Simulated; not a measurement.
# Charge state +2 of V_N-V_Al in AlN (F-43m)

Wanted: the geometry of V_N-V_Al at charge +2 in AlN (F-43m), and the states that it brings. We take a cell of 54 host atoms with 1 N and 1 Al taken out.

Method: plane-wave PAW DFT, r2SCAN and PBEsol; relaxation and single points of a defect supercell at fixed charge in a uniform background.

## Step 1: Set-up

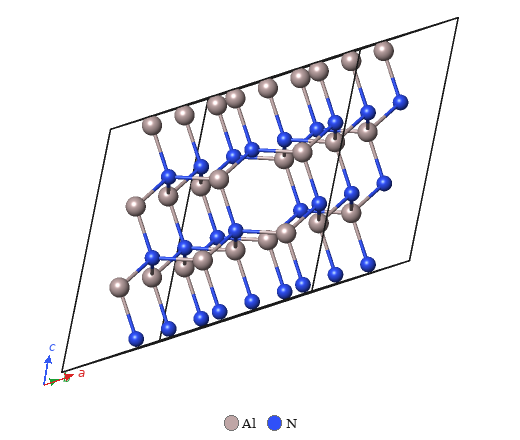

The starting structure, seen slightly off an axis (aluminium light grey, nitrogen blue).

The cell holds 52 atoms: 26 Al and 26 N. Its edges and angles: a = 9.269 Å, b = 9.269 Å, c = 9.269 Å, α = 60.0°, β = 60.0°, γ = 60.0°. It derives from AlN (space group F-43m). Nearest the centre at fractional (0.375, 0.375, 0.542): Al27 at 2.38 Å, Al31 at 2.38 Å, Al43 at 2.38 Å, N12 at 2.38 Å, N24 at 2.38 Å, N28 at 2.38 Å, N16 at 3.23 Å, N10 at 3.23 Å. The cell carries charge +2.

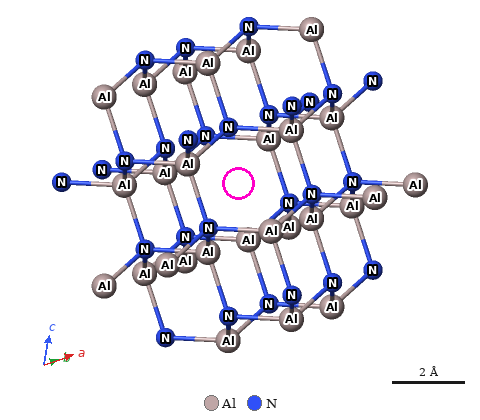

The atoms within 5 Å of the centre. A ring marks the centre wherever it is empty.

Structure file:

```xyz
52
Lattice="0.0000 6.5542 6.5542 6.5542 0.0000 6.5542 6.5542 6.5542 0.0000" Properties=species:S:1:pos:R:3 pbc="T T T"
Al    0.0000    0.0000    0.0000
N     1.0924    1.0924    1.0924
Al    2.1847    2.1847    0.0000
N     3.2771    3.2771    1.0924
Al    4.3695    4.3695    0.0000
N     5.4618    5.4618    1.0924
Al    2.1847    0.0000    2.1847
N     3.2771    1.0924    3.2771
Al    4.3695    2.1847    2.1847
N     5.4618    3.2771    3.2771
Al    6.5542    4.3695    2.1847
N     7.6466    5.4618    3.2771
Al    4.3695    0.0000    4.3695
N     5.4618    1.0924    5.4618
Al    6.5542    2.1847    4.3695
N     7.6466    3.2771    5.4618
Al    8.7389    4.3695    4.3695
N     9.8313    5.4618    5.4618
Al    0.0000    2.1847    2.1847
N     1.0924    3.2771    3.2771
Al    2.1847    4.3695    2.1847
N     3.2771    5.4618    3.2771
Al    4.3695    6.5542    2.1847
N     5.4618    7.6466    3.2771
Al    2.1847    2.1847    4.3695
N     3.2771    3.2771    5.4618
Al    4.3695    4.3695    4.3695
N     7.6466    7.6466    5.4618
Al    4.3695    2.1847    6.5542
N     5.4618    3.2771    7.6466
Al    6.5542    4.3695    6.5542
N     7.6466    5.4618    7.6466
Al    8.7389    6.5542    6.5542
N     9.8313    7.6466    7.6466
Al    0.0000    4.3695    4.3695
N     1.0924    5.4618    5.4618
Al    2.1847    6.5542    4.3695
N     3.2771    7.6466    5.4618
Al    4.3695    8.7389    4.3695
N     5.4618    9.8313    5.4618
Al    2.1847    4.3695    6.5542
N     3.2771    5.4618    7.6466
Al    4.3695    6.5542    6.5542
N     5.4618    7.6466    7.6466
Al    6.5542    8.7389    6.5542
N     7.6466    9.8313    7.6466
Al    4.3695    4.3695    8.7389
N     5.4618    5.4618    9.8313
Al    6.5542    6.5542    8.7389
N     7.6466    7.6466    9.8313
Al    8.7389    8.7389    8.7389
N     9.8313    9.8313    9.8313
```

The host's dielectric constants go in as inputs: 4.64 for the electrons alone, 8.51 with the ions, computed on the host (DFPT, PBEsol, on the r2SCAN cell), and a cell off the functional's own equilibrium shifts the ionic part.

The cell's shortest repeat is 9.3 Å.

## Step 2: Relaxing the atoms, r2SCAN

Each atom starts 0.05 Å or so off its site in a random direction: a symmetric start keeps its symmetry, and would miss off-centre moves and Jahn–Teller distortions. Forces are taken at one point at (¼, ¼, ¼). The cell holds 2 electrons fewer than the neutral one, with a uniform background that keeps it neutral on the whole.

qp2.relax/input.yaml

```yaml
crystal:
  lattice:
    - [0.0, 6.55418986, 6.55418986]
    - [6.55418986, 0.0, 6.55418986]
    - [6.55418986, 6.55418986, 0.0]
  atoms:
    - { symbol: Al, position: [0.0, 0.0, 0.0] }
    - { symbol: "N", position: [0.08333333, 0.08333333, 0.08333333] }
    - { symbol: Al, position: [0.0, 0.0, 0.33333333] }
    - { symbol: "N", position: [0.08333333, 0.08333333, 0.41666667] }
    - { symbol: Al, position: [0.0, 0.0, 0.66666667] }
    - { symbol: "N", position: [0.08333333, 0.08333333, 0.75] }
    - { symbol: Al, position: [0.0, 0.33333333, 0.0] }
    - { symbol: "N", position: [0.08333333, 0.41666667, 0.08333333] }
    - { symbol: Al, position: [0.0, 0.33333333, 0.33333333] }
    - { symbol: "N", position: [0.08333333, 0.41666667, 0.41666667] }
    - { symbol: Al, position: [0.0, 0.33333333, 0.66666667] }
    - { symbol: "N", position: [0.08333333, 0.41666667, 0.75] }
    - { symbol: Al, position: [0.0, 0.66666667, 0.0] }
    - { symbol: "N", position: [0.08333333, 0.75, 0.08333333] }
    - { symbol: Al, position: [0.0, 0.66666667, 0.33333333] }
    - { symbol: "N", position: [0.08333333, 0.75, 0.41666667] }
    - { symbol: Al, position: [0.0, 0.66666667, 0.66666667] }
    - { symbol: "N", position: [0.08333333, 0.75, 0.75] }
    - { symbol: Al, position: [0.33333333, 0.0, 0.0] }
    - { symbol: "N", position: [0.41666667, 0.08333333, 0.08333333] }
    - { symbol: Al, position: [0.33333333, 0.0, 0.33333333] }
    - { symbol: "N", position: [0.41666667, 0.08333333, 0.41666667] }
    - { symbol: Al, position: [0.33333333, 0.0, 0.66666667] }
    - { symbol: "N", position: [0.41666667, 0.08333333, 0.75] }
    - { symbol: Al, position: [0.33333333, 0.33333333, 0.0] }
    - { symbol: "N", position: [0.41666667, 0.41666667, 0.08333333] }
    - { symbol: Al, position: [0.33333333, 0.33333333, 0.33333333] }
    - { symbol: "N", position: [0.41666667, 0.41666667, 0.75] }
    - { symbol: Al, position: [0.33333333, 0.66666667, 0.0] }
    - { symbol: "N", position: [0.41666667, 0.75, 0.08333333] }
    - { symbol: Al, position: [0.33333333, 0.66666667, 0.33333333] }
    - { symbol: "N", position: [0.41666667, 0.75, 0.41666667] }
    - { symbol: Al, position: [0.33333333, 0.66666667, 0.66666667] }
    - { symbol: "N", position: [0.41666667, 0.75, 0.75] }
    - { symbol: Al, position: [0.66666667, 0.0, 0.0] }
    - { symbol: "N", position: [0.75, 0.08333333, 0.08333333] }
    - { symbol: Al, position: [0.66666667, 0.0, 0.33333333] }
    - { symbol: "N", position: [0.75, 0.08333333, 0.41666667] }
    - { symbol: Al, position: [0.66666667, 0.0, 0.66666667] }
    - { symbol: "N", position: [0.75, 0.08333333, 0.75] }
    - { symbol: Al, position: [0.66666667, 0.33333333, 0.0] }
    - { symbol: "N", position: [0.75, 0.41666667, 0.08333333] }
    - { symbol: Al, position: [0.66666667, 0.33333333, 0.33333333] }
    - { symbol: "N", position: [0.75, 0.41666667, 0.41666667] }
    - { symbol: Al, position: [0.66666667, 0.33333333, 0.66666667] }
    - { symbol: "N", position: [0.75, 0.41666667, 0.75] }
    - { symbol: Al, position: [0.66666667, 0.66666667, 0.0] }
    - { symbol: "N", position: [0.75, 0.75, 0.08333333] }
    - { symbol: Al, position: [0.66666667, 0.66666667, 0.33333333] }
    - { symbol: "N", position: [0.75, 0.75, 0.41666667] }
    - { symbol: Al, position: [0.66666667, 0.66666667, 0.66666667] }
    - { symbol: "N", position: [0.75, 0.75, 0.75] }
  host:
    repeats: [3, 3, 3]
    atoms:
      - { symbol: Al, position: [0.0, 0.0, 0.0] }
      - { symbol: "N", position: [0.25, 0.25, 0.25] }
total_charge: 2
basis:
  ecutwfc: 500
  xc_grid: 2
hamiltonian:
  xc: r2scan
  pseudopotentials: { kind: paw, paw: { folder: soft_1 } }
kpoints:
  mp_grid: { grid: [1, 1, 1], shift: [0.25, 0.25, 0.25] }
scf:
  occupations: { method: fixed }
  max_iter: 80
output:
  forces: true
  charged_corrections:
    epsilon: 4.64
    static_epsilon: 8.51
    defect_position: [0.375, 0.375, 0.541667]
relax:
  f_tol: 0.02
  max_steps: 80
  random_displacement: { amplitude: 0.05, seed: 3567 }
checkpoint:
  write: "../qp2.relax.run"
  compress: false
  write_wavefunctions: true
  write_every: 100000
```

Run with:

```
dft run input.yaml --threads 4 --pin off --max-ram 7536MiB --backend cpu --events-out ev --progress --plain --runs-dir out
```

Numbers of over 12 decimals in the logs are rounded to 6 here.

The program printed:

```text
[... repeated set-up lines and file paths are left out, and long positions are rounded to six places ...]
Engine: dft, aarch64-unknown-linux-gnu
Pseudopotentials: kind: paw
Pseudopotential: Al, paw, valence charge 3, recommended cutoff 500 eV (meta_gga), soft_1/Al.paw
Pseudopotential: N, paw, valence charge 5, recommended cutoff 500 eV (meta_gga), soft_1/N.paw
Functional definition: r2SCAN
  parameter k0 = 0.174
  parameter k1 = 0.065
  parameter a1 = 4.9479
  exchange = r2scan_x(k0 = k0, k1 = k1, a1 = a1)
  correlation = r2scan_c
Crystal: 52 atoms, lattice volume = 563.102 Å³
Basis set: ecut = 500 eV, 14331 PW (Γ), exchange–correlation on 144×144×144 points (8 copies of the dense FFT grid, shifted against one another)
Bands: 155, of which v1, the nominal top of the filled ones, is band 103 counted from 1 (102 counted from 0)
Symmetry: 1 space group operations
k-points: 1
Non-local potential: Al, projectors of the file, l = 0: 2, l = 1: 2, l = 2: 1
Non-local potential: N, projectors of the file, l = 0: 2, l = 1: 2, l = 2: 1
PAW form: soft (Blöchl's): semilocal exchange-correlation on the pseudo side does not see the compensation charge
PAW frozen core: Al, regenerated for the run's functional (the file was generated under x = pbe(κ = 0.804, μ = 0.219515), c = pbe(β = 0.066725))
PAW frozen core: N, regenerated for the run's functional (the file was generated under x = pbe(κ = 0.804, μ = 0.219515), c = pbe(β = 0.066725))
PAW one-centre angular grid: Al, 302 points (default); XC on 160 Gauss nodes
PAW one-centre angular grid: N, 302 points (default); XC on 160 Gauss nodes
Initial density: superposition of atomic densities (chi_scale 0.1, normalization cell, long waves kept (reshape's long-wave potential 0.14 eV rms))
Initial wavefunctions: pseudopotential atomic-orbital guess
Functional: x = r2scan, c = r2scan; τ floored in thin density (d = 2e-4 eV/Å³)
SCF iter   1: F=—  HF=-24176.329353 eV  |F-HF|=—  |Δ(HF+E_count)|=         —  Δρ=1.44e-1  dr2=1.54e2  dr2_τ=1.50e1  ethr=3.10e-3  ⟨swp⟩=5.0  Hψ=509  notcnv=0  defer=50
preconditioner: auto → Resta (q_TF=auto, 2.307 Å⁻¹)  ε∞=3.3  [insulator: Δε(μ)=0.078 eV  Ē_g=14.945 eV  n_scr=112 (ndim 8)  ℏωp=22.5 eV  f_vac=0.000  ε∞_Penn≈3.3]
SCF iter   2: F=—  HF=-24139.873283 eV  |F-HF|=—  |Δ(HF+E_count)|=    3.65e1  Δρ=6.92e-2  dr2=4.04e1  dr2_τ=4.94e0  ethr=3.10e-3  ⟨swp⟩=3.0  Hψ=315  notcnv=0  defer=50
SCF iter   3: F=—  HF=-24146.561880 eV  |F-HF|=—  |Δ(HF+E_count)|=    6.69e0  Δρ=6.22e-2  dr2=3.05e1  dr2_τ=3.32e0  ethr=3.10e-3  ⟨swp⟩=3.0  Hψ=347  notcnv=0  defer=50
SCF iter   4: F=—  HF=-24141.574401 eV  |F-HF|=—  |Δ(HF+E_count)|=    4.99e0  Δρ=3.43e-2  dr2=9.94e0  dr2_τ=2.54e-1  ethr=3.10e-3  ⟨swp⟩=2.0  Hψ=267  notcnv=0  defer=50
SCF iter   5: F=—  HF=-24143.491112 eV  |F-HF|=—  |Δ(HF+E_count)|=    1.92e0  Δρ=4.82e-2  dr2=2.60e1  dr2_τ=1.05e0  ethr=3.10e-3  ⟨swp⟩=3.0  Hψ=269  notcnv=0  defer=50  recentre
SCF iter   6: F=—  HF=-24140.714047 eV  |F-HF|=—  |Δ(HF+E_count)|=    2.78e0  Δρ=2.89e-2  dr2=8.38e0  dr2_τ=3.76e-1  ethr=3.10e-3  ⟨swp⟩=2.0  Hψ=194  notcnv=0  defer=50
SCF iter   7: F=—  HF=-24140.663333 eV  |F-HF|=—  |Δ(HF+E_count)|=   5.07e-2  Δρ=2.06e-2  dr2=4.99e0  dr2_τ=2.05e-1  ethr=3.10e-3  ⟨swp⟩=2.0  Hψ=165  notcnv=0  defer=48
SCF iter   8: F=—  HF=-24140.466858 eV  |F-HF|=—  |Δ(HF+E_count)|=   1.96e-1  Δρ=8.05e-3  dr2=6.13e-1  dr2_τ=2.52e-2  ethr=2.42e-3  ⟨swp⟩=1.0  Hψ=107  notcnv=0  defer=48
SCF iter   9: F=—  HF=-24140.450843 eV  |F-HF|=—  |Δ(HF+E_count)|=   1.60e-2  Δρ=5.40e-3  dr2=2.58e-1  dr2_τ=1.14e-2  ethr=2.98e-4  ⟨swp⟩=2.0  Hψ=109  notcnv=0  defer=50
SCF iter  10: F=—  HF=-24140.445988 eV  |F-HF|=—  |Δ(HF+E_count)|=   4.86e-3  Δρ=5.40e-3  dr2=2.91e-1  dr2_τ=1.14e-2  ethr=1.25e-4  ⟨swp⟩=2.0  Hψ=109  notcnv=0  defer=49
SCF iter  11: F=—  HF=-24140.437103 eV  |F-HF|=—  |Δ(HF+E_count)|=   8.89e-3  Δρ=3.00e-3  dr2=9.11e-2  dr2_τ=4.94e-4  ethr=1.25e-4  ⟨swp⟩=1.0  Hψ=107  notcnv=0  defer=48
SCF iter  12: F=—  HF=-24140.434657 eV  |F-HF|=—  |Δ(HF+E_count)|=   2.45e-3  Δρ=1.24e-3  dr2=1.39e-2  dr2_τ=5.27e-4  ethr=4.42e-5  ⟨swp⟩=1.0  Hψ=107  notcnv=0  defer=48
SCF iter  13: F=—  HF=-24140.435487 eV  |F-HF|=—  |Δ(HF+E_count)|=   8.30e-4  Δρ=2.12e-3  dr2=4.72e-2  dr2_τ=1.61e-3  ethr=6.76e-6  ⟨swp⟩=2.0  Hψ=109  notcnv=0  defer=50  recentre
SCF iter  14: F=—  HF=-24140.434347 eV  |F-HF|=—  |Δ(HF+E_count)|=   1.14e-3  Δρ=8.31e-4  dr2=6.66e-3  dr2_τ=4.70e-5  ethr=6.76e-6  ⟨swp⟩=2.0  Hψ=109  notcnv=0  defer=48
SCF iter  15: F=—  HF=-24140.433930 eV  |F-HF|=—  |Δ(HF+E_count)|=   4.17e-4  Δρ=2.17e-4  dr2=4.65e-4  dr2_τ=3.05e-6  ethr=3.23e-6  ⟨swp⟩=1.0  Hψ=155  notcnv=0  defer=48
SCF iter  16: F=—  HF=-24140.433925 eV  |F-HF|=—  |Δ(HF+E_count)|=   5.34e-6  Δρ=8.59e-5  dr2=7.28e-5  dr2_τ=3.04e-6  ethr=2.26e-7  ⟨swp⟩=1.0  Hψ=107  notcnv=0  defer=48
SCF iter  17: F=—  HF=-24140.433927 eV  |F-HF|=—  |Δ(HF+E_count)|=   2.65e-6  Δρ=8.18e-5  dr2=6.75e-5  dr2_τ=2.71e-6  ethr=3.53e-8  ⟨swp⟩=1.0  Hψ=107  notcnv=0  defer=48
SCF iter  18: F=—  HF=-24140.433926 eV  |F-HF|=—  |Δ(HF+E_count)|=   1.05e-6  Δρ=4.47e-5  dr2=2.00e-5  dr2_τ=3.33e-7  ethr=3.28e-8  ⟨swp⟩=1.0  Hψ=107  notcnv=0  defer=48
[...]
relax step   5: F+E_penalty+E_count = -24144.06878325 eV  Δ(F+E_penalty+E_count) = -4.248e-2 eV  max|allowed force component| = 1.949e-1 eV/Å  Δτ_max = 0.1016 Å  (12 SCF iters, dr2 threshold 7.51e-5 eV, accepted)
relax step   6: F+E_penalty+E_count = -24144.08205617 eV  Δ(F+E_penalty+E_count) = -1.327e-2 eV  max|allowed force component| = 1.525e-2 eV/Å  Δτ_max = 0.0368 Å  (10 SCF iters, dr2 threshold 6.25e-6 eV, accepted)
[...]
relax step   7: F+E_penalty+E_count = -24144.08205667 eV  Δ(F+E_penalty+E_count) = -5.032e-7 eV  max|allowed force component| = 1.593e-2 eV/Å  Δτ_max = 0.0000 Å  (5 SCF iters, accepted)
NSCF: frozen V_eff on 1 k-points
the band table was solved once a step of the walk had ended and its energy, with any forces and stress, was formed, with the checks that follow a solve (935 applications of the Hamiltonian). They found nothing against the state; [...]
iter 1 solved again at ethr=1.95e-11 eV; its pass at ethr=3.10e-3 eV (dr2=4.01e-8 eV) is discarded
SCF iter   1: F=—  HF=-24144.082057 eV  |F-HF|=—  |Δ(HF+E_count)|=         —  Δρ=2.78e-6  dr2=4.05e-8  dr2_τ=1.38e-9  ethr=1.95e-11  ⟨swp⟩=1.0  Hψ=433  notcnv=0
SCF iter   2: F=—  HF=-24144.082057 eV  |F-HF|=—  |Δ(HF+E_count)|=   1.85e-8  Δρ=8.88e-6  dr2=7.85e-7  dr2_τ=3.07e-8  ethr=1.95e-11  ⟨swp⟩=3.0  Hψ=355  notcnv=0  recentre
SCF iter   3: F=—  HF=-24144.082057 eV  |F-HF|=—  |Δ(HF+E_count)|=   9.44e-9  Δρ=6.75e-6  dr2=4.26e-7  dr2_τ=1.77e-8  ethr=1.95e-11  ⟨swp⟩=2.0  Hψ=190  notcnv=0
SCF iter   4: F=—  HF=-24144.082057 eV  |F-HF|=—  |Δ(HF+E_count)|=   6.61e-9  Δρ=8.58e-6  dr2=7.08e-7  dr2_τ=3.23e-8  ethr=1.95e-11  ⟨swp⟩=2.0  Hψ=189  notcnv=0
SCF iter   5: F=-24144.082057 eV  HF=-24144.082057 eV  |F-HF|=2.67e-9  |Δ(HF+E_count)|=   1.19e-8  Δρ=9.75e-7  dr2=7.40e-9  dr2_τ=3.09e-10  ethr=1.95e-11  ⟨swp⟩=2.0  Hψ=348  notcnv=0
SCF 8 converged in 5 iterations: F = -24144.082057 eV  dr2 = 7.40e-9
NSCF: frozen V_eff on 1 k-points
the band table was solved once a step of the walk had ended and its energy, with any forces and stress, was formed, with the checks that follow a solve (634 applications of the Hamiltonian). They found nothing against the state; [...]
SCF converged after 5 iterations
Free energy (F): -24144.082057 eV
Harris-Foulkes:  -24144.082057 eV  (|F-HF|=2.67e-9)
Internal energy: -24144.082057 eV  (E = F + TS)
E sigma→0 (E₀):  -24144.082057 eV
Fermi energy:    7.036394 eV
--- Per-component energies (eV) ---
  E_band       = 197.175252
  E_kinetic    = 4073.526145
  E_local      = -6115.460347  (includes V_loc(G=0)·N_el)
  E_nonlocal   = 1134.715954
  E_hartree    = 2305.694367
  E_xc         = -2479.215418
  E_vxc        = -3031.163257  (∫ρ·V_xc dr)
  E_paw        = -15728.597791  (= ΣΔE_a)
  E_vpaw       = -638.424332  (= ΣTr[D̂ρ^β])
  E_aug_tail   = -0.000173  (compensation charges beyond the density's cutoff)
  E_vtau       = 162.592705  (kinetic-family band-sum trace: ∫τ·v_τ [+ j·A + Jᵃ·Aᵃ] dr)
  E_ewald      = -7332.413298
  E_core_change = -2.331495  (= ΣΔE_core)
  E_smearing   = -0.000000  (= −TS)
  E_closure    = 0.000000  (closes the sum)
  E_deformation_potential = 33.121952  (in the stress; not in F)
  Σ components = -24144.082057   (vs F -24144.082057, Δ=0.00e0)
--- Forces (eV/Å), atoms counted from 1 ---
  atom   1  Al    -0.00509180     0.00582676    -0.00326111
  atom   2  N     -0.00232895     0.00765938    -0.00464912
  [... 9 atoms left out ...]
  atom  12  N     -0.00225859     0.00121944    -0.00264184
  [... 3 atoms left out ...]
  atom  16  N      0.00019520     0.00788839    -0.00025008
  [... 7 atoms left out ...]
  atom  24  N     -0.00337122     0.00261084     0.00635487
  [... 2 atoms left out ...]
  atom  27  Al     0.00441322    -0.01012945    -0.00064814
  atom  28  N     -0.00308857     0.01020628    -0.00424230
  [... 2 atoms left out ...]
  atom  31  Al    -0.00344103    -0.00890270     0.00701931
  [... 1 atom left out ...]
  atom  33  Al     0.00508996    -0.01029380     0.00851191
  [... 5 atoms left out ...]
  atom  39  Al    -0.00799348    -0.00269498     0.00449601
  [... 3 atoms left out ...]
  atom  43  Al    -0.00690080    -0.00750086     0.00995632
  [... 1 atom left out ...]
  atom  45  Al     0.00227217    -0.00681036     0.01008122
  [... 7 atoms left out ...]
  max |Σ_I F_I| component: 2.01e-2 eV/Å
--- Charged-cell corrections in eV (Makov–Payne, q = +2.000 e, ε = 8.510) ---
  F (periodic)     = -24144.082057  (uncorrected; the corrections below are reported, never added to it)
  E_corr1          = +1.183667  (monopole, q²α_M/2εL)
  F Makov-Payne    = -24142.898390  (F + E_corr1; no measured alignment; for a localised charge, not one spread in a band: unchecked)
  no potential alignment in this run, which stands beside a crystal: run the host's input off dft write-host-input, and read the two finished runs by dft place-levels (neither reads a slab, a wire or a sheet, whose cell leaves a vacuum)
--- Band table (eV) ---
  k-point 0: bands = ["-9.4103", "-8.7489", "-8.4892", "-8.3267", [... 147 left out ...] "17.5316", "17.6126", "17.6611", "17.6765"]
--- Relaxed structure (7 steps of the walk, 7 accepted, 0 SCFs on fresh bases) ---
  F+E_penalty+E_count = -24144.08205667 eV   max|allowed force component| = 1.593e-2 eV/Å
  atoms:
    - { symbol: Al, position: [-0.000304, -0.000236, -0.000596] }
    - { symbol: N, position: [0.083576, 0.082935, 0.084408] }
    [... 9 atoms left out ...]
    - { symbol: N, position: [0.063887, 0.426014, 0.755967] }
    [... 3 atoms left out ...]
    - { symbol: N, position: [0.081982, 0.750878, 0.417792] }
    [... 7 atoms left out ...]
    - { symbol: N, position: [0.429839, 0.042136, 0.760232] }
    [... 2 atoms left out ...]
    - { symbol: Al, position: [0.316735, 0.317125, 0.319861] }
    - { symbol: N, position: [0.422777, 0.430358, 0.757188] }
    [... 2 atoms left out ...]
    - { symbol: Al, position: [0.317435, 0.710201, 0.322146] }
    [... 1 atom left out ...]
    - { symbol: Al, position: [0.328573, 0.667909, 0.668547] }
    [... 5 atoms left out ...]
    - { symbol: Al, position: [0.669673, -0.001315, 0.668019] }
    [... 3 atoms left out ...]
    - { symbol: Al, position: [0.712693, 0.317969, 0.319747] }
    [... 1 atom left out ...]
    - { symbol: Al, position: [0.664429, 0.333276, 0.670427] }
    [... 7 atoms left out ...]
```

It took 2.2 min on 4 threads of Arm Neoverse N1, shared host; peak memory 1.1 GiB; 8.5 min of CPU time.

[end of part 1 of 2]

[Logs are printed without paths, hosts, clocks, repeated set-up lines and the standing remarks that a program may print on its own settings, such as how far it seeks lower states.]

[Hosts, paths, dates, database ids (printed as entryN), source tags and the programs' standing remarks are cut or masked in the printed files.]

[A defect's name tells the site on which it was built; relaxed atoms can leave that site.]

[For some hosts the program warned that the k-mesh of the response run may be too coarse for force constants and the static dielectric constant; such warnings are not shown here.]
